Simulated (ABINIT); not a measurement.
# K2Se (Fm-3m): a self-consistent loop beyond G0W0, cycle by cycle

How far does self-consistency move the gap of K2Se (Fm-3m)?

Method: LDA and many-body steps on it, plane waves, in ABINIT 10.8.3.

## Step 1: Set-up

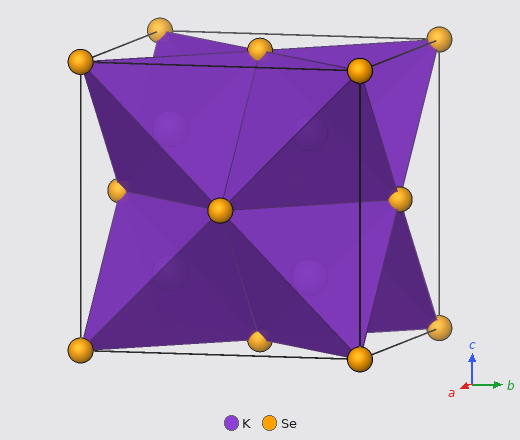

Start, viewed slightly off an axis; potassium purple, selenium orange. This picture shows the conventional cell, with its axes. Some periodic images of atoms are drawn too.

Structure file:

```cif
data_structure
_symmetry_space_group_name_H-M 'Fm-3m'
_symmetry_Int_Tables_number 225
_cell_length_a 7.6760
_cell_length_b 7.6760
_cell_length_c 7.6760
_cell_angle_alpha 90.000
_cell_angle_beta 90.000
_cell_angle_gamma 90.000
_cell_volume 452.28
loop_
_atom_site_label
_atom_site_type_symbol
_atom_site_symmetry_multiplicity
_atom_site_Wyckoff_symbol
_atom_site_fract_x
_atom_site_fract_y
_atom_site_fract_z
_atom_site_occupancy
K1 K 8 c 0.25000 0.75000 0.75000 1
Se1 Se 4 a 0.00000 0.00000 0.00000 1
```

The cell and positions come from the Crystallography Open Database and are kept as given unless a step says otherwise.

## Step 2: Empty states on the mesh, 2×2×2 mesh, 73 bands

This step: ABINIT 10.8.3; DFT, LDA, plane waves, norm-conserving pseudopotentials.

The sums over transitions need many empty states on a uniform mesh; this step solves for them.

File run.abi:

```
acell 3*1.0 Angstrom
rprim 
  0.000000000000 3.838000000000 3.838000000000
  3.838000000000 0.000000000000 3.838000000000
  3.838000000000 3.838000000000 0.000000000000
ntypat 2
znucl 19 34
natom 3
typat 1 1 2
xred 
  0.250000000000 0.250000000000 0.250000000000
  0.750000000000 0.750000000000 0.750000000000
  0.000000000000 0.000000000000 0.000000000000
pp_dirpath "pseudos"
pseudos "K.upf, Se.upf"
ecut 48
ngkpt 2 2 2
nshiftk 1
shiftk 0 0 0
kptopt 1
chksymbreak 0
iscf -2
irdden 1
istwfk *1
nband 73
nbdbuf 6
tolwfr 1e-09
nstep 60
prtvol 0
indata_prefix "in"
outdata_prefix "out"
tmpdata_prefix "tmp"
```

The run is started by

```console
$ OMP_NUM_THREADS=1 mpirun -n 8 abinit run.abi > log
```

Numbers of over 12 decimals in the logs are rounded to 6 here.

Log:

```text
.Version 10.8.3 of ABINIT. v10.8.2 released Aug 2026.

 Symmetries : space group Fm -3 m (#225); Bravais cF (face-center cubic)
[... echo of the input left out ...]
== DATASET  1 ==================================================================
-   mpi_nproc: 8, omp_nthreads: 1 (-1 if OMP is not activated)
-    --> not optimal distribution: autoparal keyword recommended in input file <--

--- !DatasetInfo
iteration_state: {dtset: 1, }
dimensions: {natom: 3, nkpt: 3, mband: 73, nsppol: 1, nspinor: 1, nspden: 1, mpw: 12150, }
cutoff_energies: {ecut:  48.0, pawecutdg:  -1.0, }
[...]
0.94180    0.94180    0.94180    0.94235    0.94235    0.94235    0.95489    0.95489
   0.95489    0.97650    0.97926    0.97926    0.97926    1.01211    1.09090    1.09091
   1.09092
 prteigrs : prtvol=0 or 1, do not print more k-points.

== END DATASET(S) ==============================================================
================================================================================

 -outvars: echo values of variables after computation  --------
            nband          73
             nkpt           3
          spgroup         225
 [... the other variables as echoed above ...]

 Calculation completed.
```

Wall time 26 s (8 MPI ranks of Arm Neoverse V1, shared host); peak memory 0.68 GiB.

Numbers from this step:

* gap: 1.896 eV
* k of the valence top: 0.5, 0.5, 0
* k of the conduction bottom: 0, 0, 0
* least direct gap: 2.037 eV
* k points computed: 3
* lowest point of the top converged band, above the valence top: 25.31 eV

On this mesh the gap is 1.896 eV.

The density comes from a self-consistent run that is not shown.

## Step 3: Screening, 2×2×2 mesh, 67 bands, screening to 87.1 eV

The RPA dielectric matrix is built and inverted for each q.

This step: RPA screening on LDA, plane waves, norm-conserving pseudopotentials.

run.abi, as its differences from that of step 2:

```diff
@@ -21,10 +21,11 @@
 chksymbreak 0
-iscf -2
-irdden 1
 istwfk *1
-nband 73
-nbdbuf 6
-tolwfr 1e-09
-nstep 60
-prtvol 0
+occopt 1
+irdwfk 1
+optdriver 3
+nband 67
+ecuteps 3.2
+inclvkb 2
+awtr 1
+symchi 1
 indata_prefix "in"
```

Log:

```text
.Version 10.8.3 of ABINIT. v10.8.2 released Aug 2026.

 Symmetries : space group Fm -3 m (#225); Bravais cF (face-center cubic)
[... echo of the input left out ...]
== DATASET  1 ==================================================================
-   mpi_nproc: 8, omp_nthreads: 1 (-1 if OMP is not activated)

--- !DatasetInfo
iteration_state: {dtset: 1, }
dimensions: {natom: 3, nkpt: 3, mband: 67, nsppol: 1, nspinor: 1, nspden: 1, mpw: 12150, }
cutoff_energies: {ecut:  48.0, pawecutdg:  -1.0, }
electrons: {nelect:   4.20000000E+01, charge:   0.00000000E+00, occopt:   1.00000000E+00, tsmear:   1.00000000E-02, }

 SCREENING: Calculation of the susceptibility and dielectric matrices

 Based on a program developped by R.W. Godby, V. Olevano, G. Onida, and L. Reining.
 Incorporated in ABINIT by V. Olevano, G.-M. Rignanese, and M. Torrent.
.Using double precision arithmetic ; gwpc =  8

[... cell and pseudopotentials left out ...]
--------------------------------------------------------------------------------

 ==== K-mesh for the wavefunctions ====
 Number of points in the irreducible wedge :     3
[... list of points left out ...]
 Together with 48 symmetry operations and time-reversal symmetry
 yields     8 points in the full Brillouin Zone.

 ==== Q-mesh for the screening function ====
 Number of points in the irreducible wedge :     3
[... list of points left out ...]
 Together with 48 symmetry operations and time-reversal symmetry
 yields     8 points in the full Brillouin Zone.

 setmesh: FFT mesh size selected  =    40x   40x   40
          total number of points  =        64000

 vcoul_init : cutoff-mode = AUXILIARY_FUNCTION
 q-points for optical limit:   1
     1)      0.000010    0.000020    0.000030

- screening: taking advantage of time-reversal symmetry
- Maximum band index for partially occupied states nbvw = 21
- Remaining bands to be divided among processors   nbcw = 46
- Number of bands treated by each node ~5

 Number of electrons calculated from density =   42.0000; Expected =   42.0000
 average of density, n =  0.055044
 r_s =    1.6308
 omega_plasma =   22.6313 [eV]

 calculating chi0 at frequencies [eV] :
  1    0.000000E+00    0.000000E+00
  2    0.000000E+00    2.263130E+01

--------------------------------------------------------------------------------
  q-point number  1        q = ( 0.000000, 0.000000, 0.000000) [r.l.u.]
--------------------------------------------------------------------------------
[... chi0 elements left out ...]
 For q-point:  0.000010 0.000020 0.000030
  dielectric constant =   4.5252
  dielectric constant without local fields =   5.5563

  Average fulfillment of the sum rule on Im[epsilon] for q-point    1 :     31.77  [%]
[... wings left out ...]
  q-point number  2        q = ( 0.500000, 0.000000, 0.000000) [r.l.u.]
--------------------------------------------------------------------------------
[... chi0 elements left out ...]
  Average fulfillment of the sum rule on Im[epsilon] for q-point    2 :     37.23  [%]

 [... 1 further q-points ...]
```

The job ended after 7.3 s (8 MPI ranks; peak memory 1.7 GiB).

This step gave:

| Property | Result |
| --- | --- |
| ε∞ with local fields, on this mesh, along the program's q direction | 4.525 |
| the same without local fields | 5.556 |
| plasma frequency | 22.63 eV |
| plane waves in the screening matrix | 181 |

Local fields lower ε∞ by 19 %. On a Γ-centred mesh this coarse the value itself is usually too large, while a short band sum pulls it down.

## Step 4: G0W0

The self-energy is evaluated for the states that the input lists, and the levels follow from it, in one-shot runs by the linearised quasiparticle equation.

This step: G0W0 on LDA, plane waves, norm-conserving pseudopotentials.

run.abi, as its differences from that of step 3:

```diff
@@ -24,8 +24,17 @@
 irdwfk 1
-optdriver 3
+optdriver 4
 nband 67
+gwcalctyp 0
+ecutsigx 48
+symsigma 1
+nkptgw 2
+kptgw 
+  0.5000000000 0.5000000000 0.0000000000
+  0.0000000000 0.0000000000 0.0000000000
+bdgw 
+  20 23
+  19 24
 ecuteps 3.2
-inclvkb 2
-awtr 1
-symchi 1
+irdscr 1
+ppmodel 1
 indata_prefix "in"
```

Log:

```text
.Version 10.8.3 of ABINIT. v10.8.2 released Aug 2026.

 Symmetries : space group Fm -3 m (#225); Bravais cF (face-center cubic)
[... echo of the input left out ...]
== DATASET  1 ==================================================================
-   mpi_nproc: 8, omp_nthreads: 1 (-1 if OMP is not activated)

--- !DatasetInfo
iteration_state: {dtset: 1, }
dimensions: {natom: 3, nkpt: 3, mband: 67, nsppol: 1, nspinor: 1, nspden: 1, mpw: 12150, }
cutoff_energies: {ecut:  48.0, pawecutdg:  -1.0, }
electrons: {nelect:   4.20000000E+01, charge:   0.00000000E+00, occopt:   1.00000000E+00, tsmear:   1.00000000E-02, }

 SIGMA: Calculation of the GW corrections

 Based on a program developped by R.W. Godby, V. Olevano, G. Onida, and L. Reining.
 Incorporated in ABINIT by V. Olevano, G.-M. Rignanese, and M. Torrent.
.Using double precision arithmetic ; gwpc =  8

[... cell and pseudopotentials left out ...]
--------------------------------------------------------------------------------

 ==== K-mesh for the wavefunctions ====
 Number of points in the irreducible wedge :     3
[... list of points left out ...]
 Together with 48 symmetry operations and time-reversal symmetry
 yields     8 points in the full Brillouin Zone.

 ==== Q-mesh for screening function ====
 Number of points in the irreducible wedge :     3
[... list of points left out ...]
 Together with 48 symmetry operations and time-reversal symmetry
 yields     8 points in the full Brillouin Zone.

 vcoul_init : cutoff-mode = AUXILIARY_FUNCTION
 q-points for optical limit:   1
     1)      0.000010    0.000020    0.000030
 setmesh: FFT mesh size selected  =    64x   64x   64
          total number of points  =       262144

 Number of electrons calculated from density =   42.0000; Expected =   42.0000
 average of density, n =  0.055044
 r_s =    1.6308
 omega_plasma =   22.6313 [eV]

 === KS Band Gaps ===
  >>>> For spin  1
   Minimum direct gap =   2.0370 [eV], located at k-point      :   0.0000  0.0000  0.0000
   Fundamental gap    =   1.8954 [eV], Top of valence bands at :   0.5000  0.5000  0.0000
                                       Bottom of conduction at :   0.0000  0.0000  0.0000
 SIGMA fundamental parameters:
 PLASMON POLE MODEL  1
 number of plane-waves for SigmaX                12039
 number of plane-waves for SigmaC and W            181
 number of plane-waves for wavefunctions         12039
 number of bands                                    67
 number of independent spin polarizations            1
 number of spinorial components                      1
 number of k-points in IBZ                           3
 number of q-points in IBZ                           3
 number of symmetry operations                      48
 number of k-points in BZ                            8
 number of q-points in BZ                            8
 number of frequencies for dSigma/dE                 9
 frequency step for dSigma/dE [eV]                0.25
 number of omega for Sigma on real axis              0
 max omega for Sigma on real axis  [eV]           0.00
 zcut for avoiding poles [eV]                     0.10

 EPSILON^-1 parameters (SCR file):
 dimension of the eps^-1 matrix on file            181
 dimension of the eps^-1 matrix used               181
 number of plane-waves for wavefunctions         12039
 number of bands                                    67
 number of q-points in IBZ                           3
 number of frequencies                               2
 number of real frequencies                          1
 number of imag frequencies                          1

 matrix elements of self-energy operator (all in [eV])

 Perturbative Calculation

--- !SelfEnergy_ee
iteration_state: {dtset: 1, }
kpoint     : [   0.500,    0.500,    0.000, ]
spin       : 1
KS_gap     :    3.186
QP_gap     :    4.164
Delta_QP_KS:    0.978
data: !SigmaeeData |
     Band     E0 <VxcDFT>   SigX SigC(E0)      Z dSigC/dE  Sig(E)    E-E0       E
       20   1.333 -12.865 -15.166   2.133   0.797  -0.254 -12.999  -0.134   1.198
       21   1.333 -12.865 -15.166   2.133   0.797  -0.254 -12.999  -0.134   1.198
       22   4.519  -6.138  -2.411  -2.722   0.840  -0.191  -5.294   0.843   5.362
       23   6.073  -8.433  -3.605  -2.896   0.832  -0.202  -6.826   1.607   7.680

--- !SelfEnergy_ee
iteration_state: {dtset: 1, }
kpoint     : [   0.000,    0.000,    0.000, ]
spin       : 1
KS_gap     :    2.037
QP_gap     :    3.122
Delta_QP_KS:    1.085
data: !SigmaeeData |
     Band     E0 <VxcDFT>   SigX SigC(E0)      Z dSigC/dE  Sig(E)    E-E0       E
       19   1.191 -12.522 -14.767   2.107   0.798  -0.254 -12.632  -0.110   1.081
       20   1.191 -12.522 -14.767   2.107   0.798  -0.254 -12.632  -0.110   1.081
       21   1.191 -12.522 -14.767   2.107   0.798  -0.254 -12.632  -0.110   1.081
       22   3.228  -7.106  -3.228  -2.714   0.838  -0.194  -6.131   0.975   4.203
       23   6.490  -8.961  -3.837  -2.864   0.831  -0.204  -7.084   1.877   8.367
       24   6.490  -8.961  -3.837  -2.864   0.831  -0.204  -7.084   1.877   8.367

== END DATASET(S) ==============================================================
================================================================================

 -outvars: echo values of variables after computation  --------
           etotal      0.0000000000E+00
            nband          67
             nkpt           3
          spgroup         225
 [... the other variables as echoed above ...]

 Calculation completed.
```

The job ended after 5.1 s (8 MPI ranks; peak memory 1.5 GiB; 40 s of CPU time).

Numbers from this step:

```
G0W0 gap on the points computed              : 3.005 eV
starting gap on the mesh                     : 1.896 eV
k of the valence top                         : 0.5, 0.5, 0
k of the conduction bottom                   : 0, 0, 0
Z at the valence top                         : 0.797
Z at the conduction bottom                   : 0.838
least direct G0W0 gap on the computed points : 3.122 eV
```

The gap on the mesh goes from 1.90 eV to 3.01 eV, a correction of +1.11 eV.

## Step 5: QSGW, cycle 1

This step: QSGW on LDA, plane waves, norm-conserving pseudopotentials.

run.abi, as its differences from that of step 4:

```diff
@@ -26,12 +26,14 @@
 nband 67
-gwcalctyp 0
+gwcalctyp 28
 ecutsigx 48
-symsigma 1
-nkptgw 2
+symsigma 0
+nkptgw 3
 kptgw 
+  0.0000000000 0.0000000000 0.0000000000
+  0.5000000000 0.0000000000 0.0000000000
   0.5000000000 0.5000000000 0.0000000000
-  0.0000000000 0.0000000000 0.0000000000
 bdgw 
-  20 23
-  19 24
+  19 27
+  19 27
+  19 27
 ecuteps 3.2
@@ -39,2 +41,3 @@
 ppmodel 1
+rhoqpmix 0.3
 indata_prefix "in"
```

Log:

```text
.Version 10.8.3 of ABINIT. v10.8.2 released Aug 2026.

 Symmetries : space group Fm -3 m (#225); Bravais cF (face-center cubic)
[... echo of the input left out ...]
== DATASET  1 ==================================================================
-   mpi_nproc: 8, omp_nthreads: 1 (-1 if OMP is not activated)

--- !DatasetInfo
iteration_state: {dtset: 1, }
dimensions: {natom: 3, nkpt: 3, mband: 67, nsppol: 1, nspinor: 1, nspden: 1, mpw: 12150, }
cutoff_energies: {ecut:  48.0, pawecutdg:  -1.0, }
electrons: {nelect:   4.20000000E+01, charge:   0.00000000E+00, occopt:   1.00000000E+00, tsmear:   1.00000000E-02, }

 SIGMA: Calculation of the GW corrections

 Based on a program developped by R.W. Godby, V. Olevano, G. Onida, and L. Reining.
 Incorporated in ABINIT by V. Olevano, G.-M. Rignanese, and M. Torrent.
.Using double precision arithmetic ; gwpc =  8

[... cell and pseudopotentials left out ...]
--------------------------------------------------------------------------------

 ==== K-mesh for the wavefunctions ====
 Number of points in the irreducible wedge :     3
[... list of points left out ...]
 Together with 48 symmetry operations and time-reversal symmetry
 yields     8 points in the full Brillouin Zone.

 ==== Q-mesh for screening function ====
 Number of points in the irreducible wedge :     3
[... list of points left out ...]
 Together with 48 symmetry operations and time-reversal symmetry
 yields     8 points in the full Brillouin Zone.

 vcoul_init : cutoff-mode = AUXILIARY_FUNCTION
 q-points for optical limit:   1
     1)      0.000010    0.000020    0.000030
 setmesh: FFT mesh size selected  =    64x   64x   64
          total number of points  =       262144

 Number of electrons calculated from density =   42.0000; Expected =   42.0000
[...]
--- !SelfEnergy_ee
iteration_state: {dtset: 1, }
kpoint     : [   0.500,    0.000,    0.000, ]
spin       : 1
KS_gap     :    4.305
QP_gap     :    5.922
Delta_QP_KS:    1.617
data: !SigmaeeData |
     Band     E_DFT   <VxcDFT>   E(N-1)  <Hhartree>   SigX  SigC[E(N-1)]    Z     dSigC/dE  Sig[E(N)]  DeltaE  E(N)_pert E(N)_diago
[...]
--- !SelfEnergy_ee
iteration_state: {dtset: 1, }
kpoint     : [   0.500,    0.500,    0.000, ]
spin       : 1
KS_gap     :    3.186
QP_gap     :    4.359
Delta_QP_KS:    1.172
data: !SigmaeeData |
     Band     E_DFT   <VxcDFT>   E(N-1)  <Hhartree>   SigX  SigC[E(N-1)]    Z     dSigC/dE  Sig[E(N)]  DeltaE  E(N)_pert E(N)_diago
[...]
26     8.354    -8.457     8.354    16.811    -3.320    -3.161     1.000     0.000    -6.481     1.976    10.330    10.342
       27     8.354    -8.457     8.354    16.811    -3.320    -3.162     1.000     0.000    -6.483     1.975    10.328    10.346

 New Fermi energy :        1.021835E-01 Ha ,    2.780554E+00 eV

 === QP Band Gaps ===
  >>>> For spin  1
   Minimum direct gap =   3.3361 [eV], located at k-point      :   0.0000  0.0000  0.0000
   Fundamental gap    =   3.2232 [eV], Top of valence bands at :   0.5000  0.0000  0.0000
                                       Bottom of conduction at :   0.0000  0.0000  0.0000

 writing QP data on file : out_QPS

 Convergence of QP corrections
 >>>>> For spin  1 <<<<<
.  kptgw no:  1; Maximum DeltaE = (   0.000   0.000) for band index:  5
.  kptgw no:  2; Maximum DeltaE = (   0.000   0.000) for band index:  8
.  kptgw no:  3; Maximum DeltaE = (   2.259   0.000) for band index:  6

== END DATASET(S) ==============================================================
================================================================================

 -outvars: echo values of variables after computation  --------
           etotal      0.0000000000E+00
            nband          67
             nkpt           3
          spgroup         225
 [... the other variables as echoed above ...]

 Calculation completed.
```

It took 11 s on 8 MPI ranks; peak memory 3 GiB.

Numbers from this step:

| Quantity | Value |
| --- | --- |
| quasiparticle gap on the points computed | 3.223 eV |
| gap of the density functional on the mesh | 1.896 eV |
| k of the valence top | 0.5, 0, 0 |
| k of the conduction bottom | 0, 0, 0 |
| Z at the valence top | 1 |
| Z at the conduction bottom | 1 |
| least direct quasiparticle gap on the computed points | 3.336 eV |

Against G0W0 in ABINIT (2×2×2 mesh, 67 bands, screening to 87.1 eV, Godby-Needs plasmon pole), the gap moves by +0.218 eV.

(Part 1 of 3 ends here.)

[Paths, hosts, dates, memory and timing lines, banners, echoed tables and standing remarks are left out of the program output.]

[Logs are printed without paths, hosts, clocks, repeated set-up lines and the standing remarks that a program may print on its own settings, such as how far it seeks lower states.]

[Runs of the session that timed out or met a known fault of the program may be left out.]

[Hosts, paths, dates, database ids (printed as entryN), source tags and the programs' standing remarks are cut or masked in the printed files.]

[G0W0 gaps are taken among the corrected bands and points alone; a level outside them can change the order at an edge.]

[Where the unnamed code stands beside ABINIT at settings called matched, ABINIT's density can come from a denser mesh and the files from another edition; pairs whose starting gaps differed by over 0.03 eV were left out, so agreement reads better than it is.]
